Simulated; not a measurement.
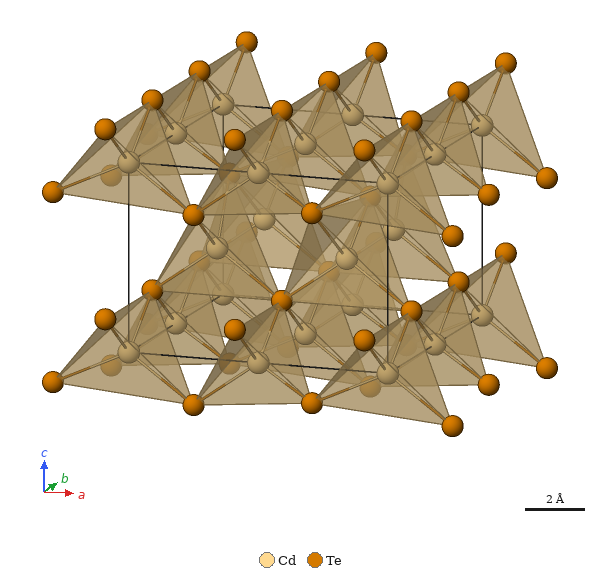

Fig. 1: The structure (polyhedral view of the cell 2 times as large as that of the calculation, set on its symmetry axes, seen slightly off an axis; polyhedra are completed across the faces of the cell). An atom can appear more than once, as a periodic image.

**Run report: CdTe, single-point calculation**

CdTe (8 atoms in the cell), computed with DFT PBE, scalar-relativistic, plane waves, PAW, PAW set soft_1, no spin polarisation.

The structure derives from an entry of the Crystallography Open Database. Figures and captions count atoms from 1; the log counts them from 0 in places.

Input:
```yaml
crystal:
  lattice:
    - [6.6177529624, 0.0, 0.0]
    - [0.0, -6.6177529624, 0.0]
    - [0.0, 0.0, -6.6177529624]
  atoms:
    - { symbol: Cd, position: [0.0, 0.5, 0.5] }
    - { symbol: Cd, position: [0.5, 0.0, 0.5] }
    - { symbol: Cd, position: [0.5, 0.5, 0.0] }
    - { symbol: Cd, position: [0.0, 0.0, 0.0] }
    - { symbol: Te, position: [0.7072600074, 0.8104434772, 0.7072600074] }
    - { symbol: Te, position: [0.25, 0.25, 0.75] }
    - { symbol: Te, position: [0.25, 0.75, 0.25] }
    - { symbol: Te, position: [0.75, 0.25, 0.25] }
basis:
  ecutwfc: 420
kpoints:
  mp_grid: { grid: [6, 6, 6] }
hamiltonian:
  xc: pbe
  pseudopotentials: { kind: paw, paw: { folder: soft_1 } }
scf:
  occupations: { method: gaussian, width: 0.05 }
output:
  forces: true
  stress: true
  eigenvalues: true
  write_density: true
  write_potential: true
  elf: true
  volumetric_format: npy
```

Hardware: 4 threads of Arm Neoverse N1, 98 GiB of memory available, shared host.

Command:
```bash
dft run input.yaml --threads 4 --pin off --max-ram 8192MiB --backend cpu --events-out ev --progress --plain --runs-dir out
```

The program's output:
```
Engine: dft, aarch64-unknown-linux-gnu
Pseudopotentials: kind: paw
Pseudopotential: Cd, paw, valence charge 20, recommended cutoff 420 eV (normal), [file]
Pseudopotential: Te, paw, valence charge 16, recommended cutoff 420 eV (normal), [file]
Functional definition: PBE
  parameter kappa = 0.804
  parameter beta = 0.06672455060314922
  exchange = pbe_x(kappa = kappa, mu = beta*pi^2/3)
  correlation = pbe_c(beta = beta)
Crystal: 8 atoms, lattice volume = 289.822 Å³
Basis set: ecut = 420 eV, 5695 PW (Γ), exchange–correlation on 90×90×90 points (8 copies of the dense FFT grid, shifted against one another)
Bands: 87, of which v1, the nominal top of the filled ones, is band 72 counted from 1 (71 counted from 0)
Symmetry: 2 space group operations
Space group: Cm (ITA 8), of the structure as read, at distance tolerance 6.6e-5 Å
k-points: 68 of 216 (time reversal used)
Non-local potential: Cd, projectors of the file, l = 0: 3, l = 1: 2, l = 2: 2, l = 3: 1
Non-local potential: Te, projectors of the file, l = 0: 2, l = 1: 2, l = 2: 2, l = 3: 1
PAW form: soft (Blöchl's): semilocal exchange-correlation on the pseudo side does not see the compensation charge
PAW one-centre angular grid: Cd, 590 points (default); XC on 64 Gauss nodes
PAW one-centre angular grid: Te, 590 points (default); XC on 64 Gauss nodes
Initial density: superposition of atomic densities (chi_scale 0.1, normalization cell, long waves kept (reshape's long-wave potential 0.01 eV rms))
Initial wavefunctions: pseudopotential atomic-orbital guess
Functional: x = pbe(κ = 0.804, μ = 0.2195149727645171), c = pbe(β = 0.06672455060314922)
SCF iter   1: F=—  HF=-60940.633243 eV  |F-HF|=—  |Δ(HF+E_count)|=         —  Δρ=2.09e-2  dr2=9.21e-1  ethr=3.10e-3  ⟨swp⟩=7.2  Hψ=25210  notcnv=0  defer=134
preconditioner: auto → Resta (q_TF=auto, 2.428 Å⁻¹)  ε∞=3.7  [insulator: Δε(μ)=0.429 eV  Ē_g=11.229 eV  σ=0.050 eV  W_gap=1.00  n_scr=80 (ndim 8)  ℏωp=18.5 eV  f_vac=0.180  D(μ)=0.00/eV (n_scr^D=0)  ε∞_Penn≈3.7]
SCF iter   2: F=—  HF=-60940.477612 eV  |F-HF|=—  |Δ(HF+E_count)|=   1.56e-1  Δρ=9.89e-3  dr2=2.22e-1  ethr=6.39e-4  ⟨swp⟩=2.2  Hψ=9364  notcnv=0  defer=634
SCF iter   3: F=—  HF=-60940.499364 eV  |F-HF|=—  |Δ(HF+E_count)|=   2.18e-2  Δρ=3.60e-3  dr2=3.26e-2  ethr=1.54e-4  ⟨swp⟩=3.0  Hψ=9476  notcnv=0  defer=634
SCF iter   4: F=—  HF=-60940.503442 eV  |F-HF|=—  |Δ(HF+E_count)|=   4.08e-3  Δρ=6.48e-4  dr2=1.66e-3  ethr=2.26e-5  ⟨swp⟩=2.0  Hψ=7263  notcnv=0  defer=634
SCF iter   5: F=—  HF=-60940.504895 eV  |F-HF|=—  |Δ(HF+E_count)|=   1.45e-3  Δρ=2.65e-4  dr2=3.27e-4  ethr=1.15e-6  ⟨swp⟩=2.0  Hψ=9022  notcnv=0  defer=634
SCF iter   6: F=—  HF=-60940.505484 eV  |F-HF|=—  |Δ(HF+E_count)|=   5.88e-4  Δρ=7.89e-5  dr2=2.52e-5  ethr=2.27e-7  ⟨swp⟩=2.0  Hψ=7729  notcnv=0  defer=634
SCF iter   7: F=—  HF=-60940.505458 eV  |F-HF|=—  |Δ(HF+E_count)|=   2.58e-5  Δρ=3.84e-5  dr2=4.08e-6  ethr=1.75e-8  ⟨swp⟩=2.0  Hψ=10013  notcnv=0  defer=634
SCF iter   8: F=—  HF=-60940.505464 eV  |F-HF|=—  |Δ(HF+E_count)|=   6.18e-6  Δρ=1.95e-5  dr2=9.95e-7  ethr=2.83e-9  ⟨swp⟩=2.0  Hψ=10222  notcnv=0  defer=634
SCF iter   9: F=-60940.505465 eV  HF=-60940.505465 eV  |F-HF|=1.17e-7  |Δ(HF+E_count)|=   4.29e-7  Δρ=3.02e-6  dr2=3.62e-8  ethr=6.94e-11  ⟨swp⟩=16.5  Hψ=51750  notcnv=0
SCF 1 converged in 9 iterations: F = -60940.505465 eV  dr2 = 3.62e-8
  greatest PAW one-centre occupation: 1.000 electrons in one spin orbital (limit 2), on the Cd atom at site 1 (counted from 0), in its partial waves of l = 0
```

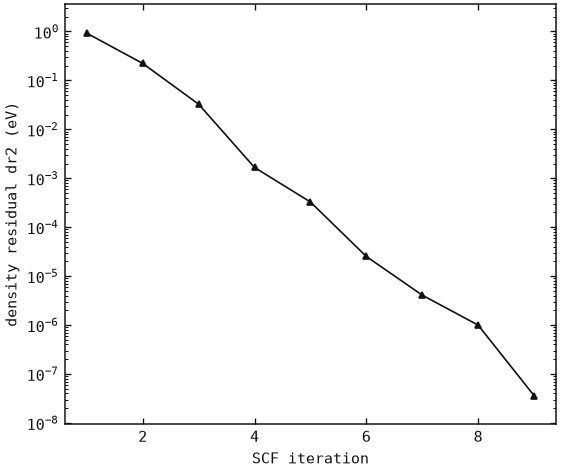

Fig. 2: Convergence of the self-consistent field: density residual dr2 against the SCF iteration. The residual falls at every step.

```
SCF converged after 9 iterations
Free energy (F): -60940.505465 eV
Harris-Foulkes:  -60940.505465 eV  (|F-HF|=1.17e-7)
Internal energy: -60940.505465 eV  (E = F + TS)
E sigma→0 (E₀):  -60940.505465 eV
Fermi energy:    6.912196 eV
--- Per-component energies (eV) ---
  E_band       = -3270.066048
  E_kinetic    = 2450.585293
  E_local      = -23960.455394  (includes V_loc(G=0)·N_el)
  E_nonlocal   = 745.878556
  E_hartree    = 11253.167963
  E_xc         = -1113.855565
  E_vxc        = -1189.126182  (∫ρ·V_xc dr)
  E_paw        = -35087.653135  (= ΣΔE_a)
  E_vpaw       = -3823.283721  (= ΣTr[D̂ρ^β])
  E_aug_tail   = 0.001741  (compensation charges beyond the density's cutoff)
  E_ewald      = -15228.174923
  E_smearing   = -0.000000  (= −TS)
  E_closure    = -0.000000  (closes the sum)
  Σ components = -60940.505465   (vs F -60940.505465, Δ=0.00e0)
--- Forces (eV/Å), atoms counted from 1 ---
  atom   1  Cd    -0.24767743    -0.24931065    -0.15101193
  atom   2  Cd    -3.42526840    -3.11759990     3.42526840
  atom   3  Cd     0.15101193    -0.24931065     0.24767743
  atom   4  Cd    -0.18710598     0.07783752     0.18710598
  atom   5  Te     4.22635348     4.24710252    -4.22635348
  atom   6  Te    -0.24558671    -0.32087175     0.04456246
  atom   7  Te    -0.22716879    -0.06697883     0.22716879
  atom   8  Te    -0.04456246    -0.32087175     0.24558671
  max |Σ_I F_I| component: 4.36e-6 eV/Å
--- Stress (GPa, compression-positive) ---
        2.223096       2.302008      -2.541585
        2.302008       1.699039      -2.302008
       -2.541585      -2.302008       2.223096
  P = ⅓ Tr σ = 2.0484 GPa (20.484 kbar)
--- Band table (eV; the first three rows and the last of 68) ---
  k-point 0: bands = ["-95.7869", "-95.3986", "-95.3923", "-95.3923", "-56.9573", "-56.7997", "-56.7984", "-56.4644", "-56.4576", "-56.4576", "-56.4553", "-56.4482", "-56.4482", "-56.4449", "-56.4399", "-56.4399", "-29.3488", "-29.3359", "-29.3329", "-29.3275", "-29.3217", "-29.3210", "-29.3191", "-29.3191", "-29.3162", "-29.3158", "-29.3089", "-29.3087", "-29.3028", "-29.3026", "-29.3019", "-29.3016", "-29.2766", "-29.2676", "-29.1809", "-29.1808", "-4.5513", "-4.0833", "-3.8377", "-3.8293", "-1.8796", "-1.8768", "-1.7292", "-1.6473", "-1.6428", "-1.4379", "-1.4080", "-1.4056", "-1.3607", "-1.3323", "-1.3137", "-1.3105", "-1.2903", "-1.2873", "-1.2631", "-1.2573", "-1.2364", "-0.9187", "-0.9051", "-0.8994", "2.2739", "2.7340", "2.7651", "4.8223", "4.8233", "4.9263", "4.9661", "5.0564", "5.1054", "6.5011", "6.6274", "6.6656", "7.1588", "8.9360", "8.9763", "9.2615", "9.4584", "9.5432", "9.7900", "11.1551", "11.1659", "11.4714", "13.8584", "14.7855", "14.8400", "15.0658", "15.1428"]
  k-point 1: bands = ["-95.7869", "-95.3986", "-95.3923", "-95.3923", "-56.9573", "-56.7997", "-56.7984", "-56.4644", "-56.4576", "-56.4576", "-56.4553", "-56.4482", "-56.4482", "-56.4449", "-56.4399", "-56.4399", "-29.3487", "-29.3359", "-29.3329", "-29.3275", "-29.3217", "-29.3210", "-29.3191", "-29.3191", "-29.3162", "-29.3159", "-29.3089", "-29.3087", "-29.3027", "-29.3026", "-29.3019", "-29.3016", "-29.2766", "-29.2676", "-29.1809", "-29.1808", "-4.5363", "-4.0775", "-3.8499", "-3.8351", "-1.8795", "-1.8755", "-1.7274", "-1.6440", "-1.6398", "-1.4352", "-1.4099", "-1.4066", "-1.3673", "-1.3262", "-1.3174", "-1.3112", "-1.2916", "-1.2867", "-1.2643", "-1.2596", "-1.2393", "-0.9853", "-0.8948", "-0.8796", "2.3458", "2.7677", "2.9054", "4.6993", "4.7253", "4.8840", "4.9393", "5.1023", "5.1340", "5.8497", "6.4522", "6.5035", "7.9047", "9.0072", "9.1985", "9.4638", "9.6477", "9.8270", "10.0227", "10.9402", "11.4170", "11.6430", "14.1451", "14.2392", "14.3431", "14.5638", "14.5944"]
  k-point 2: bands = ["-95.7869", "-95.3986", "-95.3923", "-95.3923", "-56.9573", "-56.7997", "-56.7984", "-56.4644", "-56.4576", "-56.4576", "-56.4553", "-56.4482", "-56.4482", "-56.4449", "-56.4399", "-56.4399", "-29.3487", "-29.3359", "-29.3329", "-29.3275", "-29.3217", "-29.3210", "-29.3191", "-29.3191", "-29.3161", "-29.3159", "-29.3088", "-29.3087", "-29.3027", "-29.3026", "-29.3018", "-29.3016", "-29.2766", "-29.2676", "-29.1809", "-29.1808", "-4.5049", "-4.0601", "-3.8919", "-3.8365", "-1.8796", "-1.8724", "-1.7240", "-1.6410", "-1.6277", "-1.4269", "-1.4102", "-1.3985", "-1.3834", "-1.3348", "-1.3162", "-1.3115", "-1.2916", "-1.2792", "-1.2660", "-1.2620", "-1.2472", "-1.1275", "-0.8625", "-0.8492", "2.4480", "2.8351", "3.3623", "4.4824", "4.5342", "4.7602", "4.7912", "4.9263", "5.3011", "5.3960", "6.1283", "6.1715", "8.7515", "9.1698", "9.6884", "9.8448", "10.2042", "10.4120", "10.6005", "10.8146", "12.0528", "12.1922", "12.9991", "13.1221", "13.5022", "13.5538", "13.6707"]
  k-point 67: bands = ["-95.7869", "-95.3986", "-95.3923", "-95.3923", "-56.9573", "-56.7997", "-56.7984", "-56.4644", "-56.4576", "-56.4576", "-56.4553", "-56.4482", "-56.4482", "-56.4449", "-56.4399", "-56.4399", "-29.3487", "-29.3359", "-29.3329", "-29.3275", "-29.3217", "-29.3210", "-29.3191", "-29.3190", "-29.3161", "-29.3159", "-29.3088", "-29.3087", "-29.3027", "-29.3026", "-29.3018", "-29.3016", "-29.2766", "-29.2676", "-29.1809", "-29.1808", "-4.4649", "-3.9436", "-3.9331", "-3.9278", "-1.8772", "-1.8724", "-1.7079", "-1.6428", "-1.6387", "-1.4432", "-1.4183", "-1.4150", "-1.3611", "-1.3511", "-1.2878", "-1.2759", "-1.2752", "-1.2594", "-1.2519", "-1.2514", "-1.0477", "-1.0295", "-1.0271", "-0.9943", "2.3459", "2.4834", "2.6414", "2.6773", "5.6982", "5.7520", "5.7682", "5.8786", "5.8873", "5.8990", "6.2521", "6.2713", "8.1856", "8.2038", "8.2788", "8.7451", "11.2932", "11.3052", "11.7699", "11.7790", "11.8213", "12.0257", "12.1081", "12.2116", "13.5249", "13.5836", "13.6400"]
```

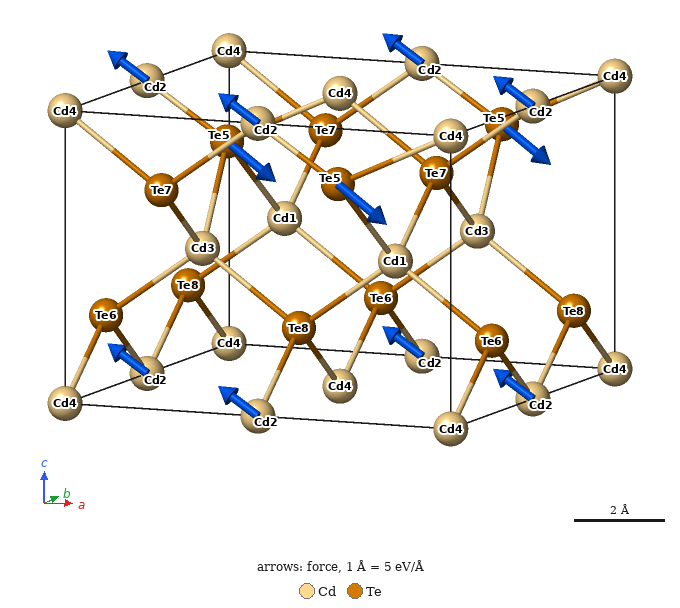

Fig. 3: Forces on the atoms as blue arrows (ball-and-stick view of the cell 2 times as large as that of the calculation, set on its symmetry axes, seen slightly off an axis; atoms are numbered from 1 in the order of the input); the smallest are left out. The largest act on Te5 (7.33 eV/Å); Cd2 (5.76 eV/Å). The geometry is not a stationary point of this energy.

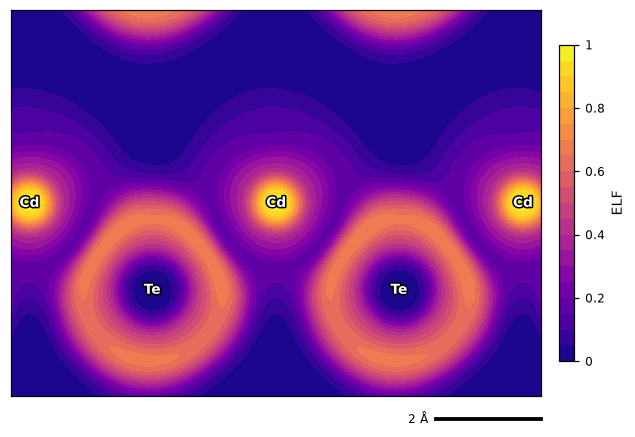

Fig. 4: ELF on the (010) plane of the conventional cell. The strong features right at Cd lie inside the PAW spheres (semicore, d or f shells) and say nothing about bonding. In a PAW calculation such maps are meaningful between the atoms, not at the nuclei.

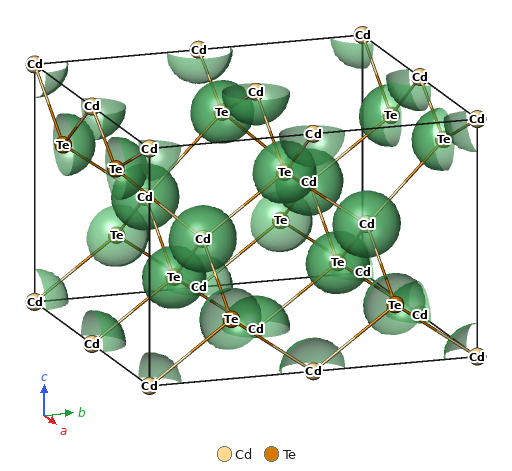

Fig. 5: Isosurface of the valence electron density at 1 e/Å³ (green), seen slightly off an axis. Sticks mark near contacts. The outline is the cell set on symmetry axes. At this value the density breaks into separate islands; it holds about 75 % of the electrons treated as valence (semicore included). It is pinched off along the Cd–Te (2.31 Å) contacts. On the grid the lowest density along these lines, outside the cores, is 0.75 e/Å³ (Cd–Te, 2.31 Å).

Results in brief:

| quantity | value |
| --- | --- |
| outcome | converged |
| space group (tolerance 0.01 Å) | Cm (8) |
| electrons treated | 144 |
| free energy | −60940.5055 eV |
| Fermi energy | 6.912 eV |
| gap on the k-point mesh | 0.49 eV |
| pressure | 2.05 GPa |
| largest force (length of the vector) | 7.332 eV/Å |
| wall time | 1.9 min (CPU time 7.3 min) |
| peak memory | 1.5 GiB |
